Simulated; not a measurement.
# BaC₂: zone-centre modes as displacements

BaC₂ (space group R3̄m, No. 166); a = 5.083 Å and c = 7.362 Å. The arrows show how the atoms move in three of the vibrations at the zone centre; half a period later all arrows turn round. Modes computed with PBEsol by linear response, at the computed lattice constants.

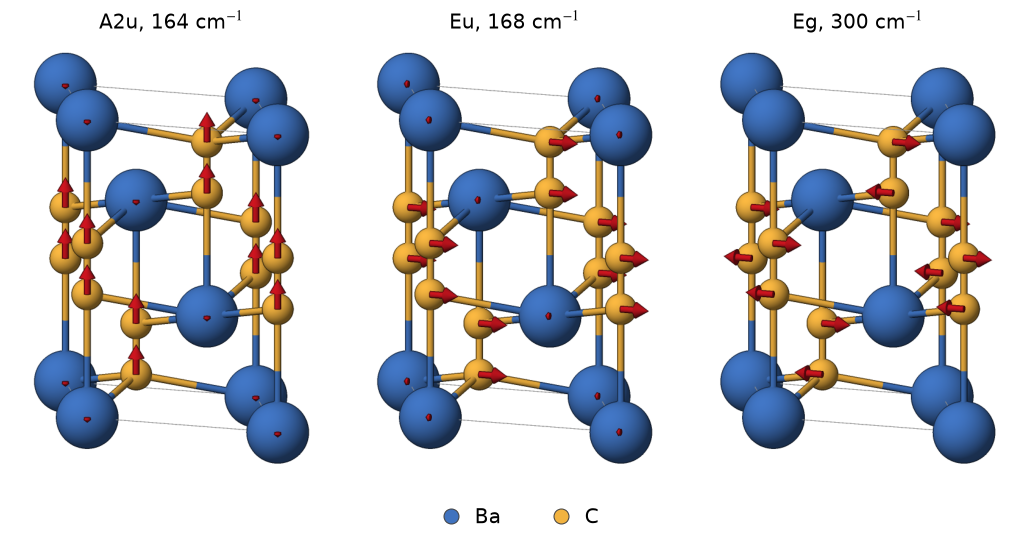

- The A2u mode at 164 cm⁻¹: C has 85 % of the kinetic energy.
- The Eu mode at 168 cm⁻¹ is twofold, so the motion can also point elsewhere; in it C has 85 % of the kinetic energy.
- The Eg mode at 300 cm⁻¹ is twofold, so the motion can also point elsewhere; in it only C atoms move. It is seen in Raman scattering.
- For polar vibrations these are the transverse frequencies; the longitudinal partner, which the crystal's own electric field lifts, lies higher.

The structure is taken as given: this run doesn't tell whether it is the form that the compound takes at room conditions.

The run (DFPT phonons and Raman tensors, PBEsol, BaC2, 3 atoms, k-mesh 6×6×6, cutoff 420 eV) took 52 s on 4 threads of Arm Neoverse V2, shared host.
